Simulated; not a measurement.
# Cu_i (void) (+2) in a 54-atom cell of CaO (Fm-3m), part 2 of 2

Wanted: the geometry of Cu_i (void) at charge +2 in CaO (Fm-3m), and the states that it brings. We take a cell of 54 host atoms with 1 Cu put in.

Plane-wave PAW DFT, r2SCAN; relaxation and single points of a defect supercell at fixed charge in a uniform background.

So far: Starting point; Geometry, r2SCAN.

**2. Geometry, r2SCAN (continued)**

Level of this step: plane-wave PAW DFT, r2SCAN; relaxation of all atoms of a defect supercell at fixed charge in a uniform background; PAW set soft_1.

The steps of the relaxation:

```csv
step,energy less that of the first step (eV),largest force component (eV/Å)
1,0.0000,4.3266
2,-3.5258,1.7635
3,-4.5793,0.5636
4,-4.6253,0.3718
5,-4.6933,0.1097
6,-4.6959,0.0625
7,-4.6979,0.0398
8,-4.6986,0.0281
9,-4.6988,0.0351
10,-4.6994,0.0249
11,-4.6995,0.0340
12,-4.7002,0.0310
13,-4.7048,0.0714
14,-4.7077,0.1186
15,-4.7141,0.1646
16,-4.7073,0.2676
17,-4.7192,0.0388
18,-4.7181,0.0609
19,-4.7198,0.0282
20,-4.7202,0.0086
```

Relaxation steps 16, 18 were tried and not accepted.

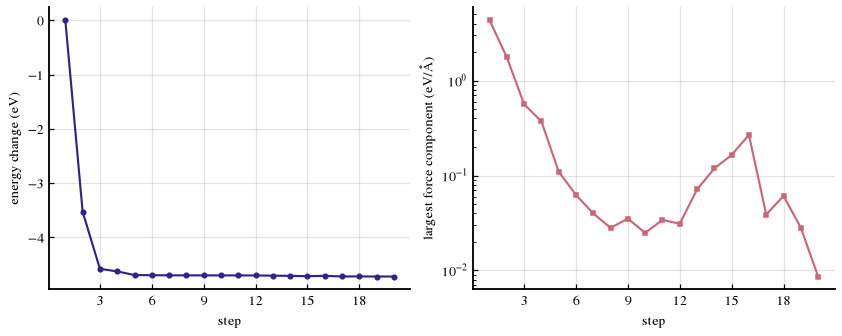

Energy and largest force along the relaxation.

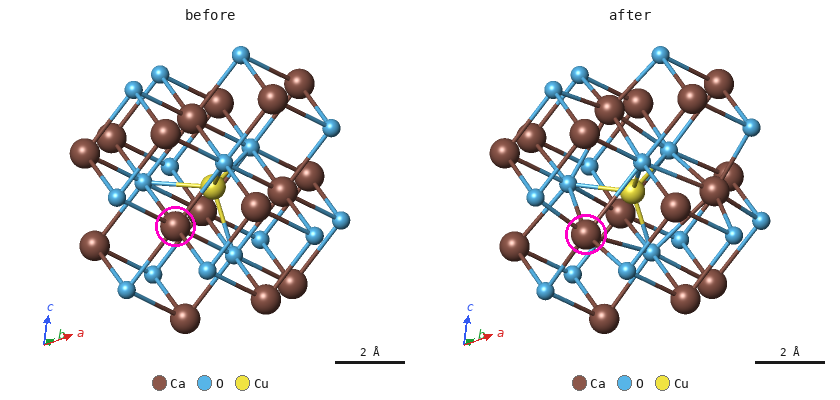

Before and after: the atoms that start within 5 Å of the centre. Ca17, which moves most, is ringed if it is among them.

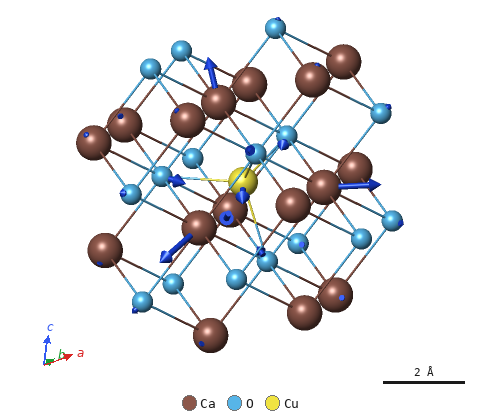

Displacements in the relaxation from the typed sites near the centre, exaggerated, the mean shift taken out; the longest in the cell stands for 0.45 Å.

The atoms that moved most (Å, from the sites as typed, ahead of the random displacement, the mean shift of all atoms taken out):

```csv
atom,dx,dy,dz,length
Ca17,-0.226,-0.273,-0.273,0.448
Ca35,-0.153,0.239,0.239,0.371
Ca13,0.179,0.169,-0.134,0.281
Ca5,0.178,-0.134,0.170,0.280
Cu55,-0.194,-0.059,-0.061,0.211
O54,-0.139,0.070,0.069,0.170
O18,-0.103,-0.056,-0.055,0.130
O16,0.102,0.016,-0.030,0.108
```

The largest force component ends at 0.0086 eV/Å, within the tolerance of 0.02 eV/Å. The energy fell by 4.72 eV, counted from the randomly displaced start.

Neighbours of Cu55 at the end:

```csv
atom,distance (Å)
O12,1.895
O16,1.895
O54,1.964
O18,2.135
Ca17,2.346
Ca35,2.415
Ca13,2.475
Ca5,2.477
```

**3. Single point**

Defect states can disperse in a cell of this size, so the energy is taken again at a 2×2×2 shifted mesh, on the relaxed structure. This run also reports how far each state near the gap is spread, and the spin density at the nuclei.

The sampling is now a 2×2×2 shifted mesh.

File qp2_M1.point/input.yaml:

```yaml
crystal:
  checkpoint: "../qp2_M1.relax.run"
  host: checkpoint
total_charge: 2
basis:
  ecutwfc: 500
  xc_grid: 2
hamiltonian:
  xc: r2scan
  pseudopotentials: { kind: paw, paw: { folder: soft_1 } }
kpoints:
  mp_grid: { grid: [2, 2, 2], shift: [0.5, 0.5, 0.5] }
magnetization:
  spin_polarized: true
  initial_magnetization: 1
  spin_locking: { lock_magnetization: hard }
scf:
  occupations: { method: fermi_dirac, width: 0.01 }
  max_iter: 80
output:
  forces: true
  eigenvalues: true
  charged_corrections:
    epsilon: 3.85
    static_epsilon: 16.67
    defect_position: [0.083333, 0.75, 0.75]
  eigenstates: { localisation: true }
  populations: true
  efg: {}
checkpoint:
  read: "../qp2_M1.relax.run"
  write: "../qp2_M1.point.run"
  compress: false
  write_wavefunctions: false
  write_every: 100000
```

Launch:

```
dft run input.yaml --threads 4 --pin off --max-ram 15073MiB --backend cpu --events-out ev --progress --plain --runs-dir out
```

Numbers of over 12 decimals in the logs are rounded to 6 here.

Output:

```text
[...]
crystal.checkpoint: the structure is that of <dir>, a `relax` run, at its step 20: its result, under r2scan at a charge of 2 e; 55 atoms read, 0 with a starting moment; crystal.structure_sha256 for this input is
[...]
Crystal: 55 atoms, lattice volume = 744.345 Å³
Basis set: ecut = 500 eV, 18883 PW (Γ), exchange–correlation on 150×150×150 points (8 copies of the dense FFT grid, shifted against one another)
Bands: 280, of which v1, the nominal top of the filled ones, is band 225 counted from 1 (224 counted from 0)
Symmetry: 1 space group operations
[...]
k-points: 4 of 8 (time reversal used)
[...]
Stability of the state it starts from, as read at its close in the collinear treatment: not read, because the mixer in use, unlike msr1, does not test its closes by its own steps (another_mixer); its run was given moments
Starting moments: Σ|m| = 1 μB on 55 of 55 sites; this step starts from the density that it was given
[...]
SCF iter  11: F=-71285.585710 eV  HF=-71285.585710 eV  |F-HF|=7.83e-9  |Δ(HF+E_count)|=   1.59e-8  Δρ=1.29e-6 (↑6.40e-7 ↓1.29e-6)  dr2=1.70e-8  dr2_τ=8.16e-11  dr2_m=8.78e-10  M=1.000 μB ∫|m|=1.144 μB  ethr=1.51e-11  ⟨swp⟩=3.1  Hψ=5963  notcnv=0
SCF 1 converged in 11 iterations: F = -71285.585710 eV  dr2 = 1.70e-8
[...]
this state was not tested for a lower state beside it, because the mixer in use, unlike msr1, does not test its closes by its own steps (another_mixer; see scf.mixing.algorithm and scf.lower_state_search)
SCF converged after 11 iterations
Magnetization: 1.0000 μB (225.0000 up, 224.0000 down)
Absolute magnetization: 1.1410 μB (∫|ρ↑−ρ↓|, with the PAW one-centre terms)
[...]
Per-site moments (μB) at R_I (Å): [(0.000247403, 0.981732), (-2.083171952803526e-5, 0.984988), (-0.000454183, 0.973779), [... 52 left out ...]
Free energy (F): -71285.585710 eV
[...]
Internal energy: -71285.585710 eV  (E = F + TS)
E sigma→0 (E₀):  -71285.585710 eV
Fermi energy:    8.127462 (↑ 9.960066, ↓ 8.127462) eV
[...]
--- Forces (eV/Å), atoms counted from 1 ---
  atom   1  Ca     0.00507326    -0.00189926    -0.00397843
  atom   2  O      0.00715097    -0.00211600    -0.00003567
  [... 2 atoms left out ...]
  atom   5  Ca     0.00771032    -0.00714492    -0.01369547
  [... 6 atoms left out ...]
  atom  12  O      0.02758930    -0.02817016     0.01657385
  atom  13  Ca     0.00934850    -0.00791246    -0.00989232
  [... 2 atoms left out ...]
  atom  16  O      0.02363747     0.01566459    -0.02980510
  atom  17  Ca     0.01716510     0.00664765     0.00683739
  atom  18  O     -0.01394881    -0.00174336    -0.00429772
  [... 9 atoms left out ...]
  atom  28  O      0.00013402    -0.00204175    -0.00248468
  [... 6 atoms left out ...]
  atom  35  Ca    -0.00106121    -0.00635262    -0.00416588
  [... 18 atoms left out ...]
  atom  54  O     -0.00816764    -0.00176571     0.00209118
  atom  55  Cu    -0.04574919     0.01775496     0.02704500
  max |Σ_I F_I| component: 4.27e-2 eV/Å
--- PAW observables at the nuclei: V_zz in 10²¹ V/m², potentials from the cell's mean, atoms counted from 1 ---
  [... 8 lines on atoms farther from the defect left out ...]
  atom   5  Ca V_zz =    +1.376080   η = 0.2306   by run symmetry: allowed
            electrostatic potential = -2217.114229 V   contact ρ = 41614.526966 e/Å³   contact ρ_s (e/Å³): all electrons -0.068542, valence -0.069174
  [... 12 lines on atoms farther from the defect left out ...]
  atom  12  O  V_zz =    +6.162328   η = 0.4104   by run symmetry: allowed
[...]
atom  13  Ca V_zz =    +1.382472   η = 0.2223   by run symmetry: allowed
[...]
atom  16  O  V_zz =    +6.189201   η = 0.4037   by run symmetry: allowed
[...]
atom  17  Ca V_zz =    +3.456791   η = 0.0585   by run symmetry: allowed
[...]
atom  18  O  V_zz =    +4.049018   η = 0.1590   by run symmetry: allowed
[...]
atom  28  O  V_zz =    -0.630273   η = 0.1639   by run symmetry: allowed
[...]
atom  35  Ca V_zz =    +3.083703   η = 0.1016   by run symmetry: allowed
[...]
atom  54  O  V_zz =    +8.449526   η = 0.0685   by run symmetry: allowed
[...]
atom  55  Cu V_zz =   -11.639733   η = 0.2681   by run symmetry: allowed
[...]
--- Charged-cell corrections in eV (Makov–Payne, q = +2.000 e, ε = 3.850 of the electrons, 16.670 with the ions) ---
[...]
E_corr1          = +2.383980  (monopole, q²α_M/2εL)
  F Makov-Payne    = n/a  (the rows are of the electrons' constant alone; dft place-levels tells what screens the charge)
[...]
--- Band table (eV; the first three rows and the last of 8) ---
[...]
[... further k-points left out ...]
--- Löwdin populations: 55 sites ---
  site symbol       q [e]    m [muB]
     0     Ca      8.3318    -0.0001
     1      O      7.3588     0.0000
  [... 2 atoms left out ...]
     4     Ca      8.3227    -0.0021
  [... 6 atoms left out ...]
    11      O      7.2218     0.1605
    12     Ca      8.3226    -0.0021
  [... 2 atoms left out ...]
    15      O      7.2217     0.1607
    16     Ca      8.3142    -0.0018
    17      O      7.3060     0.0310
  [... 9 atoms left out ...]
    27      O      7.3597     0.0030
  [... 6 atoms left out ...]
    34     Ca      8.3193    -0.0009
  [... 18 atoms left out ...]
    53      O      7.2249     0.1708
    54     Cu     17.9579     0.4402
  spilling = 0.017632 (of n_electrons = 449.000000)
```

Elapsed: 3.8 min, on 4 threads of Intel Xeon Platinum 8259CL at 2.50GHz (Skylake/Cascade Lake), shared host; peak memory 5.6 GiB; 13 min of CPU time.

The column dr2 measures how far the density is from self-consistency, as an energy; F and HF (Harris–Foulkes) agree once it is small.

Under r2SCAN at a 2×2×2 shifted mesh the largest force component on this structure is 0.05 eV/Å.

States next to the filling edge at the first k-point, on the run's own zero (eigenstates.tsv). The participation number counts the atoms that a state is spread over, of 55; bands count from 0.

```csv
spin,band,energy (eV),occupation,participation,largest share on,share
down,218,7.368,1.00,16.2,O38,0.15
down,219,7.461,1.00,13.9,O46,0.18
down,220,7.517,1.00,14.0,O46,0.16
down,221,7.579,1.00,16.0,O46,0.14
down,222,7.819,1.00,11.4,Cu55,0.22
down,223,7.874,1.00,5.2,Cu55,0.34
down,224,8.435,0.00,3.7,Cu55,0.47
down,225,12.425,0.00,45.3,Ca17,0.04
down,226,12.450,0.00,44.9,Ca53,0.04
down,227,12.469,0.00,45.5,Ca9,0.03
down,228,12.854,0.00,43.8,Ca17,0.04
up,219,7.400,1.00,18.5,O46,0.11
up,220,7.440,1.00,14.3,O46,0.18
up,221,7.484,1.00,14.8,O46,0.16
up,222,7.614,1.00,15.6,O18,0.16
up,223,7.656,1.00,23.8,Cu55,0.09
up,224,7.734,1.00,19.3,Cu55,0.14
up,225,12.410,0.00,45.2,Ca17,0.04
up,226,12.444,0.00,44.7,Ca53,0.04
up,227,12.467,0.00,45.5,Ca9,0.03
up,228,12.842,0.00,43.9,Ca17,0.04
up,229,12.895,0.00,44.1,Ca35,0.04
```

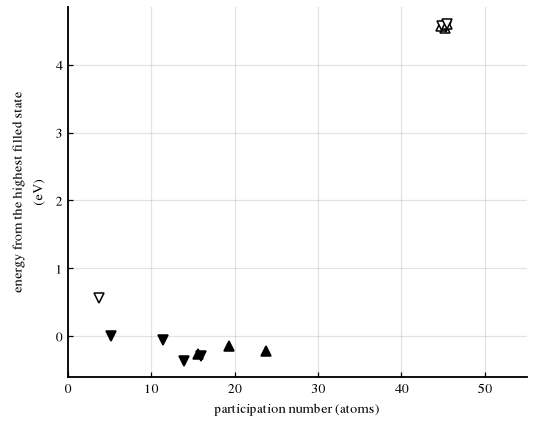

States next to the filling edge at the first k-point: energy against spread. Filled marks are occupied, open marks empty; triangles up and down are the spins.

Under r2SCAN at the first k-point of a 2×2×2 shifted mesh, the highest filled state is spin down, spread over 5 of 55 atoms, and the lowest empty one, 0.56 eV above it, is spin down, spread over 4 of 55 atoms.

Valence electrons by atom (Löwdin), nearest atoms first, with the excess over far atoms of the same element, which can also hold differences between inequivalent host sites (the log counts sites from 0):

```csv
atom,distance from the centre (Å),electrons,excess
Cu55,0.21,17.958,-
O54,1.91,7.225,-0.134
O18,1.96,7.306,-0.053
O16,1.99,7.222,-0.137
O12,1.99,7.222,-0.137
Ca5,2.35,8.323,-0.008
Ca13,2.36,8.323,-0.008
Ca35,2.44,8.319,-0.012
```

The largest moments in the atoms' spheres: Cu55 0.49, O54 0.13, O16 0.12, O12 0.12, O18 0.03, O32 0.01 μB.

Isotropic hyperfine couplings from the contact spin densities (Fermi contact term with core polarisation, no dipolar part), the largest:

```csv
atom,isotope,distance from the centre (Å),contact spin density (e/Å³),A (MHz)
Cu55,63Cu,0.21,-1.03,-180.6
O54,17O,1.91,0.260,-23.4
O16,17O,1.99,0.201,-18.0
O12,17O,1.99,0.200,-18.0
Ca17,43Ca,2.52,-0.0818,3.6
Ca5,43Ca,2.35,-0.0685,3.1
Ca13,43Ca,2.36,-0.0684,3.1
O18,17O,1.96,0.0262,-2.4
Ca29,43Ca,3.99,0.0193,-0.9
Ca33,43Ca,3.99,0.0191,-0.9
```

From the caveats of place-levels on the r2SCAN run of this state at a 2×2×2 shifted mesh, each cut to its opening words:

- charge +2 (1 μB): it parts from the run at its places by a charge that spreads by about 2 Å along one vector (1.4 Å or more is wide), by its potential at epsilon 3.85, taken for [...]
- charge +2 (1 μB): its alignment with the host at atomic sites is doubtful: the mean over the far sites moves by -0.0589 eV from their farther parts to their nearer, more than [...]
- charge +2 (1 μB): its displacements don't fall off away from the defect: farther atoms stand 0.016 Å off the host's places
- charge +2 (1 μB): flagged: stability check not made

**4. Summary of results**

```
charge                                                                 : +2
total moment                                                           : 1.00 μB, locked in the input
energy gained in the first finished relaxation of this state as set up : 4.72 eV, from the start as set up
largest displacement from the places given at the start                : 0.45 Å
neighbours of Cu55                                                     : O 1.89, O 1.90, O 1.96, O 2.14, Ca 2.35, Ca 2.41 Å
correction by place-levels, image charge and alignment (r2SCAN)        : 1.27 eV
highest filled state at the first k-point                              : spin down, spread over 5 of 55 atoms
lowest empty state at the first k-point                                : 0.56 eV above it, spin down, spread over 4 of 55 atoms
largest moment in an atom's sphere                                     : 0.49 μB on Cu55
largest contact hyperfine coupling                                     : -181 MHz (63Cu, Cu55)
```

In words: At charge +2 the cell relaxes by 4.72 eV from its start (a figure that depends in part on that start) in its first finished relaxation; after the last one (r2SCAN) atoms stand up to 0.45 Å from the places given at the start; at the first k-point the highest filled state is spread over 5 of 55 atoms and the lowest empty one lies 0.56 eV above it. place-levels (r2SCAN) holds charge +2 at 1 μB, and puts (+2/+1) at 0.22 eV above the valence top, with a gap of 4.20 eV. The energy fell by 4.720 eV from the randomly displaced start; against the sites as typed, Ca17 ends farthest off, by 0.45 Å, once the mean shift is taken out. Against a neutral run at the same places, place-levels reads the difference in charge as wide (1.95 Å where it is widest against the cell, wide from 1.44 Å); the carrier so read can be that of either run. Keep in mind: r2SCAN makes the gap too small and tends to spread out bound carriers.

[Logs are printed without paths, hosts, clocks, repeated set-up lines and the standing remarks that a program may print on its own settings, such as how far it seeks lower states.]

[Hosts, paths, dates, database ids (printed as entryN), source tags and the programs' standing remarks are cut or masked in the printed files.]

[A defect's name tells the site on which it was built; relaxed atoms can leave that site.]

[For some hosts the program warned that the k-mesh of the response run may be too coarse for force constants and the static dielectric constant; such warnings are not shown here.]
